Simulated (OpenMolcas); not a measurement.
## Multiconfigurational calculation, with input and output: Pr³⁺

System: Pr³⁺, among 2 point charges of −1.5 e at 2.45 Å, linear (D∞h), whose field is part of the energies.
Method: state-averaged CASSCF, active space 2 electrons in the shell 4f, basis ANO-RCC-VDZP, DKH2 scalar Hamiltonian, spin-orbit coupling by RASSI with atomic mean-field integrals (OpenMolcas).

Output (extracts):
```
--- SEWARD ---
Basis set label: PR.ANO-RCC...7S6P4D2F1G.

      Electronic valence basis set:
      ------------------
      Associated Effective Charge  59.000000 au
      Associated Actual Charge     59.000000 au
      Nuclear Model: Point charge

      Shell  nPrim  nBasis  Cartesian Spherical Contaminant
         s      25       7        X
         p      22       6        X
         d      15       4                 X
         f      11       2                 X
         g       4       1                 X
                  Relativistic Douglas-Kroll-Hess integrals:
                    - DKH order of Hamiltonian: 2
                    - DKH order of Properties : 0
                  Atomic mean-field integrals
--- RASSCF ---
Wave function specifications:
      -----------------------------

      Number of closed shell electrons          54
      Number of electrons in active shells       2
      Max number of holes in RAS1 space          0
      Max nr of electrons in RAS3 space          0
      Number of inactive orbitals               27
      Number of active orbitals                  7
      Number of secondary orbitals              34
      Spin quantum number                      1.0
      State symmetry                             1
Orbital specifications:
      -----------------------

      Symmetry species                           1   2
                                                ag  au
      Frozen orbitals                            0   0
      Inactive orbitals                         15  12
      Active orbitals                            0   7
      RAS1 orbitals                              0   0
      RAS2 orbitals                              0   7
      RAS3 orbitals                              0   0
      Secondary orbitals                        21  13
      Deleted orbitals                           0   0
      Number of basis functions                 36  32
      Number of CSFs                            21
      Number of root(s) required                21
      Iter CI   SX   CI       RASSCF       Energy    max ROT     max BLB   max BLB  Level Ln srch  Step   QN
          iter iter root      energy       change     param      element    value   shift minimum  type update
 Nr of preliminary CI iterations:   1
      Total energies have been shifted. Add                -9000.00 au
        1   1    7    0  -230.34551358    0.00E+00  -8.43E-02   12  25 2 -2.16E-01*  0.32   0.00    SX    NO
        2   1    7    0  -230.40522403   -5.97E-02* -3.06E-02   13  26 1  5.44E-02*  0.52   0.00    SX    NO
        3   1    6    0  -230.41009842   -4.87E-03*  5.21E-03   12  22 2  1.78E-02*  0.47   0.00    SX    NO
        4   1    6    0  -230.41049706   -3.99E-04* -2.29E-03   12  22 2  4.33E-03*  0.48   0.00    SX    NO
        5   1    5    0  -230.41053716   -4.01E-05* -6.59E-04   12  22 2  2.11E-03*  0.48   1.02    QN   YES
        6   1    5    0  -230.41054254   -5.38E-06* -3.25E-04   12  16 2  6.53E-04*  0.48   1.29    QN   YES
        7   1    4    0  -230.41054297   -4.28E-07*  9.00E-05   12  16 2  1.86E-04*  0.48   1.12    QN   YES
        8   1    4    0  -230.41054300   -3.07E-08*  3.90E-05   12  22 2 -6.01E-05   0.48   1.46    QN   YES
        9   1    3    0  -230.41054300   -5.30E-09   3.05E-06   12  22 2 -8.41E-06   0.48   1.06    QN   YES
      Convergence after  9 iterations
       10   1    3    0  -230.41054300   -1.24E-10   3.05E-06   11  15 2 -3.32E-06   0.48   1.06    QN   YES
      Natural orbitals and occupation numbers for root  1
      sym 2:   0.500000   0.500000  -0.000000   0.000000   0.000000   0.500000   0.500000
      Natural orbitals and occupation numbers for root  2
      sym 2:   0.500000   0.500000  -0.000000  -0.000000  -0.000000   0.500000   0.500000
      Natural orbitals and occupation numbers for root  3
      sym 2:   0.500000  -0.000000   0.000000  -0.000000   0.500000   0.500000   0.500000
::    RASSCF root number  1 Total energy:  -9230.44492519
::    RASSCF root number  2 Total energy:  -9230.44492519
::    RASSCF root number  3 Total energy:  -9230.44012936
::    RASSCF root number  4 Total energy:  -9230.44012936
::    RASSCF root number  5 Total energy:  -9230.43682522
::    RASSCF root number  6 Total energy:  -9230.43682522
::    RASSCF root number  7 Total energy:  -9230.43555764
::    RASSCF root number  8 Total energy:  -9230.43555764
::    RASSCF root number  9 Total energy:  -9230.43541459
::    RASSCF root number 10 Total energy:  -9230.43537912
::    RASSCF root number 11 Total energy:  -9230.43537912
::    RASSCF root number 12 Total energy:  -9230.41137253
::    RASSCF root number 13 Total energy:  -9230.41076165
::    RASSCF root number 14 Total energy:  -9230.41076165
::    RASSCF root number 15 Total energy:  -9230.40948352
::    RASSCF root number 16 Total energy:  -9230.40948352
::    RASSCF root number 17 Total energy:  -9230.40909481
::    RASSCF root number 18 Total energy:  -9230.40909481
::    RASSCF root number 19 Total energy:  -9230.31877949
::    RASSCF root number 20 Total energy:  -9230.30576171
::    RASSCF root number 21 Total energy:  -9230.30576171
--- RASSCF ---
Wave function specifications:
      -----------------------------

      Number of closed shell electrons          54
      Number of electrons in active shells       2
      Max number of holes in RAS1 space          0
      Max nr of electrons in RAS3 space          0
      Number of inactive orbitals               27
      Number of active orbitals                  7
      Number of secondary orbitals              34
      Spin quantum number                      0.0
      State symmetry                             1
Orbital specifications:
      -----------------------

      Symmetry species                           1   2
                                                ag  au
      Frozen orbitals                            0   0
      Inactive orbitals                         15  12
      Active orbitals                            0   7
      RAS1 orbitals                              0   0
      RAS2 orbitals                              0   7
      RAS3 orbitals                              0   0
      Secondary orbitals                        21  13
      Deleted orbitals                           0   0
      Number of basis functions                 36  32
      Number of CSFs                            28
      Number of root(s) required                28
      Iter CI   SX   CI       RASSCF       Energy    max ROT     max BLB   max BLB  Level Ln srch  Step   QN
          iter iter root      energy       change     param      element    value   shift minimum  type update
 Nr of preliminary CI iterations:   1
        1   1    0    0 -9230.34644788    0.00E+00   0.00E+00   13  26 2 -4.87E-03*  0.00   0.00    SX    NO
      Natural orbitals and occupation numbers for root  1
      sym 2:   0.276589   0.446822   0.446822  -0.000000   0.276589   0.276589   0.276589
      Natural orbitals and occupation numbers for root  2
      sym 2:   0.276589   0.446822   0.446822  -0.000000   0.276589   0.276589   0.276589
      Natural orbitals and occupation numbers for root  3
      sym 2:   0.000000   0.083028   0.083028   0.833943   0.833943   0.083028   0.083028
::    RASSCF root number  1 Total energy:  -9230.40964346
::    RASSCF root number  2 Total energy:  -9230.40964346
::    RASSCF root number  3 Total energy:  -9230.40664495
::    RASSCF root number  4 Total energy:  -9230.40664495
::    RASSCF root number  5 Total energy:  -9230.40648201
::    RASSCF root number  6 Total energy:  -9230.40642939
::    RASSCF root number  7 Total energy:  -9230.40642939
::    RASSCF root number  8 Total energy:  -9230.40635170
::    RASSCF root number  9 Total energy:  -9230.40635170
::    RASSCF root number 10 Total energy:  -9230.34398768
::    RASSCF root number 11 Total energy:  -9230.34342584
::    RASSCF root number 12 Total energy:  -9230.34342584
::    RASSCF root number 13 Total energy:  -9230.33788700
::    RASSCF root number 14 Total energy:  -9230.33788700
::    RASSCF root number 15 Total energy:  -9230.33489488
::    RASSCF root number 16 Total energy:  -9230.33489488
::    RASSCF root number 17 Total energy:  -9230.32906450
::    RASSCF root number 18 Total energy:  -9230.32906450
::    RASSCF root number 19 Total energy:  -9230.32349912
::    RASSCF root number 20 Total energy:  -9230.32349912
::    RASSCF root number 21 Total energy:  -9230.31853291
::    RASSCF root number 22 Total energy:  -9230.31853291
::    RASSCF root number 23 Total energy:  -9230.31454129
::    RASSCF root number 24 Total energy:  -9230.31454129
::    RASSCF root number 25 Total energy:  -9230.31189392
::    RASSCF root number 26 Total energy:  -9230.31189392
::    RASSCF root number 27 Total energy:  -9230.31095293
::    RASSCF root number 28 Total energy:  -9230.15350012
--- RASSI ---
SPIN-FREE ENERGIES:
  (Shifted by EMIN (a.u.) =      -9230.4449251911)

 SF State       Relative EMIN(au)   Rel lowest level(eV)    D:o, cm**(-1)      L_eff

     1             0.0000000000        0.0000000000              0.0000         5.0
     2             0.0000000000        0.0000000000              0.0000         5.0
     3             0.0047958313        0.1305012177           1052.5633         5.0
     4             0.0047958313        0.1305012177           1052.5633         5.0
     5             0.0080999745        0.2204115354           1777.7389         5.0
     6             0.0080999745        0.2204115354           1777.7389         5.0
     7             0.0093675546        0.2549041461           2055.9406         5.0
     8             0.0093675546        0.2549041461           2055.9406         5.0
     9             0.0095106030        0.2587966916           2087.3361         4.9
    10             0.0095460712        0.2597618315           2095.1205         4.9
    11             0.0095460712        0.2597618315           2095.1205         4.9
    12             0.0335526632        0.9130144770           7363.9584         3.1
    13             0.0341635389        0.9296372515           7498.0301         3.1
    14             0.0341635389        0.9296372515           7498.0301         3.1
    22             0.0352817348        0.9600649144           7743.4457         4.0
    23             0.0352817348        0.9600649144           7743.4457         4.0
    15             0.0354416710        0.9644170000           7778.5477         3.1
    16             0.0354416710        0.9644170000           7778.5477         3.1
    17             0.0358303777        0.9749942465           7863.8589         3.0
    18             0.0358303777        0.9749942465           7863.8589         3.0
    24             0.0382802365        1.0416583002           8401.5408         4.0
    25             0.0382802365        1.0416583002           8401.5408         4.0
    26             0.0384431833        1.0460923091           8437.3035         4.0
    27             0.0384957983        1.0475240366           8448.8511         4.0
    28             0.0384957983        1.0475240366           8448.8511         4.0
    29             0.0385734895        1.0496381218           8465.9024         4.0
    30             0.0385734895        1.0496381218           8465.9024         4.0
    31             0.1009375095        2.7466495583          22153.2227         2.0
    32             0.1014993546        2.7619381427          22276.5334         2.0
    33             0.1014993546        2.7619381427          22276.5334         2.0
    34             0.1070381934        2.9126576239          23492.1680         2.0
    35             0.1070381934        2.9126576239          23492.1680         2.0
    36             0.1100303148        2.9940773937          24148.8628         6.0
    37             0.1100303148        2.9940773937          24148.8628         6.0
    38             0.1158606893        3.1527299680          25428.4821         6.0
    39             0.1158606893        3.1527299680          25428.4821         6.0
    40             0.1214260685        3.3041716502          26649.9416         6.0
    41             0.1214260685        3.3041716502          26649.9416         6.0
    19             0.1261457014        3.4325994033          27685.7813         1.0
    42             0.1263922858        3.4393093064          27739.9003         6.0
Eigenvalues of complex Hamiltonian:
   -----------------------------------
  (Shifted by EMIN (a.u.) =      -9230.4449251911)

 SO State       Relative EMIN(au)   Rel lowest level(eV)    D:o, cm**(-1)     J-value

     1            -0.0114406396        0.0000000000              0.0000         1.6
     2            -0.0114406396        0.0000000000              0.0000         1.6
     3            -0.0064389715        0.1361023228           1097.7393         2.9
     4            -0.0064389715        0.1361023228           1097.7393         2.9
     5            -0.0035597397        0.2144502129           1729.6576         3.5
     6            -0.0035597397        0.2144502128           1729.6576         3.5
     7            -0.0027486751        0.2365204051           1907.6657         3.8
     8            -0.0027486751        0.2365204051           1907.6657         3.8
     9            -0.0026626902        0.2388601723           1926.5372         3.9
    10            -0.0012898157        0.2762179919           2227.8483         1.8
    11            -0.0012898157        0.2762179919           2227.8483         1.8
    12             0.0031616414        0.3973483102           3204.8303         3.3
    13             0.0031616414        0.3973483103           3204.8303         3.3
    14             0.0059308484        0.4727022696           3812.6009         4.1
    15             0.0059308484        0.4727022697           3812.6009         4.1
    16             0.0071470590        0.5057970476           4079.5283         4.6
    17             0.0071470590        0.5057970475           4079.5283         4.6
    18             0.0076180420        0.5186131477           4182.8971         4.8
    19             0.0076180420        0.5186131478           4182.8971         4.8
    20             0.0077187522        0.5213536125           4205.0005         4.9
    21             0.0090227899        0.5568382839           4491.2036         2.0
    22             0.0090227899        0.5568382839           4491.2036         2.0
    23             0.0132850908        0.6728214015           5426.6706         3.6
    24             0.0132850908        0.6728214015           5426.6706         3.6
    25             0.0162872724        0.7545149233           6085.5733         4.6
    26             0.0162872724        0.7545149233           6085.5733         4.6
    27             0.0177196657        0.7934923302           6399.9473         5.2
    28             0.0177196657        0.7934923302           6399.9473         5.2
    29             0.0182066310        0.8067433329           6506.8238         5.6
    30             0.0182066310        0.8067433329           6506.8238         5.6
    31             0.0182534715        0.8080179282           6517.1041         5.8
    32             0.0182739451        0.8085750412           6521.5975         5.8
    33             0.0182739451        0.8085750413           6521.5975         5.8
    34             0.0251954535        0.9969188816           8040.6930         2.1
    35             0.0259371844        1.0171024068           8203.4842         1.9
    36             0.0259371844        1.0171024068           8203.4842         1.9
    37             0.0270814767        1.0482401857           8454.6273         1.1
    38             0.0270814767        1.0482401858           8454.6273         1.1
    39             0.0313005111        1.1630459612           9380.5983         1.6
    40             0.0313005111        1.1630459612           9380.5983         1.6
    41             0.0323163083        1.1906872103           9603.5400         3.3
Weights of the five most important spin-orbit-free states for each spin-orbit state.

 SO State  Total energy (au)           Spin-free states, spin, and weights
 -------------------------------------------------------------------------------------------------------
    1        -0.011441       1 1.0  0.4452    2 1.0  0.4452    3 1.0  0.0762   22 0.0  0.0192    4 1.0  0.0076
    2        -0.011441       2 1.0  0.4452    1 1.0  0.4452    4 1.0  0.0762   23 0.0  0.0192    3 1.0  0.0076
    3        -0.006439       3 1.0  0.3780    4 1.0  0.3780    5 1.0  0.1431    6 1.0  0.0543   25 0.0  0.0225
    4        -0.006439       4 1.0  0.3780    3 1.0  0.3780    6 1.0  0.1431    5 1.0  0.0543   24 0.0  0.0225
    5        -0.003560       5 1.0  0.2760    6 1.0  0.2760    8 1.0  0.2328    7 1.0  0.1085   11 1.0  0.0392
    6        -0.003560       6 1.0  0.2760    5 1.0  0.2760    7 1.0  0.2328    8 1.0  0.1085   11 1.0  0.0392
    7        -0.002749      11 1.0  0.3948    7 1.0  0.1877    8 1.0  0.1877    9 1.0  0.1633   10 1.0  0.0364
    8        -0.002749      10 1.0  0.3948    8 1.0  0.1877    7 1.0  0.1877    9 1.0  0.1633   11 1.0  0.0364
    9        -0.002663       9 1.0  0.4559   10 1.0  0.2568   11 1.0  0.2568   26 0.0  0.0290   13 1.0  0.0007
   10        -0.001290       2 1.0  0.7601    1 1.0  0.1535    4 1.0  0.0432    3 1.0  0.0432   38 0.0  0.0000
   11        -0.001290       1 1.0  0.7601    2 1.0  0.1535    4 1.0  0.0432    3 1.0  0.0432   39 0.0  0.0000
   12         0.003162       3 1.0  0.3593    4 1.0  0.3503    6 1.0  0.1015    5 1.0  0.1015    2 1.0  0.0433
```

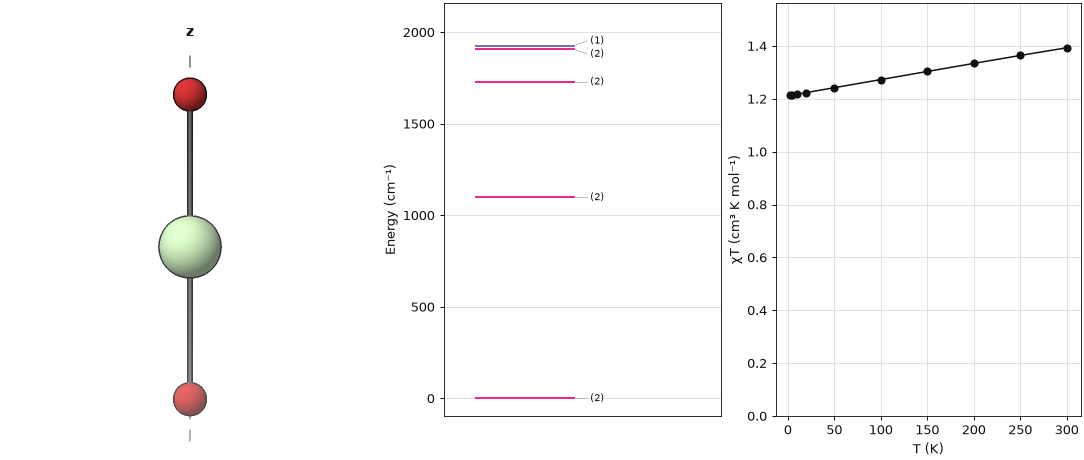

Fig. 1: Pr³⁺ (4f²) among 2 point charges of −1.5 e at 2.45 Å, arranged as: linear (D∞h), with its levels and susceptibility. Labels give the representation in O, Td, D4 or D3 as the site allows (double group for half-integer spin) where it could be assigned and, in brackets, the degeneracy; spin-free states, where drawn, share the zero of the spin-orbit levels. Powder susceptibility by Van Vleck's formula. The ground level is doubly degenerate, 98 % from states of spin multiplicity 3 (of the 28 states of multiplicity 1, 27 enter the spin-orbit step), effective J = 4.02, with |mJ| = 4 the largest share (100 %). Its principal g values are 0.00, 0.00 and 6.23, easy-axis. The next level lies at 1,100 cm⁻¹. The lowest J multiplet spreads over 1,930 cm⁻¹. χT is 1.21 cm³ K mol⁻¹ at 2 K and 1.39 at 300 K, an effective moment of 3.34 μB.

The input:
```
&GATEWAY
Coord
1

Pr 0.0 0.0 0.0
Basis=ANO-RCC-VDZP
Group=XYZ
NoMove
AngMom=0.0 0.0 0.0
AMFI
XField
1 Angstrom 0
0.000000 0.000000 2.450000 -1.500000
&SEWARD
&RASSCF
FileOrb=start.orb
Symmetry=1
Spin=3
nActEl=2 0 0
Inactive=15 12
Ras2=0 7
CIRoot=21 21 1
SDav=21
CIMx=300
Iter=120 100
PrWF=0.3
OrbListing=Nothing
MaxOrb=0
>>> COPY $Project.JobIph JOB001
&RASSCF
FileOrb=start.orb
Symmetry=1
Spin=1
nActEl=2 0 0
Inactive=15 12
Ras2=0 7
CIRoot=28 28 1
SDav=28
CIMx=300
Iter=120 100
PrWF=0.3
OrbListing=Nothing
MaxOrb=0
CIOnly
>>> COPY $Project.JobIph JOB002
&RASSI
NrOfJobIphs=2 21 27
1 2 3 4 5 6 7 8 9 10 11 12 13 14 15 16 17 18 19 20 21
1 2 3 4 5 6 7 8 9 10 11 12 13 14 15 16 17 18 19 20 21 22 23 24 25 26 27
IphNames
JOB001
JOB002
EJob
SpinOrbit
DIPRint=1.0
SOCoupling=1000.0
Subsets=2
Property=9
'ANGMOM' 1 'ANGMOM' 2 'ANGMOM' 3 'MLTPL  1' 1 'MLTPL  1' 2 'MLTPL  1' 3
'AMFI' 1 'AMFI' 2 'AMFI' 3
SOProperty=3
'ANGMOM' 1 'ANGMOM' 2 'ANGMOM' 3
```

The file start.orb holds starting orbitals from an earlier step. A driver script formed the levels outside the program, from RASSI's spin-orbit matrix and the active-space energies, averaged over the components of each term or state.

Launched with:
```bash
OMP_NUM_THREADS=1 MOLCAS_MEM=2252 MOLCAS_PROJECT=a pymolcas a.inp > a.log  # once for each step of the input, in one work folder
```

Key numbers:

- outcome: converged
- energy of the lowest spin-free term: −9230.44493 hartree
- energy of the lowest spin-orbit level: −9230.45637 hartree
- largest spread among components of a term: 0.0 cm⁻¹
- hardware: 1 CPU thread, shared host
- wall time: 6.8 s

Notes:

Without dynamic correlation the splittings between terms come out too large, often by 20 to 50 %. Limits: point charges have no covalency.
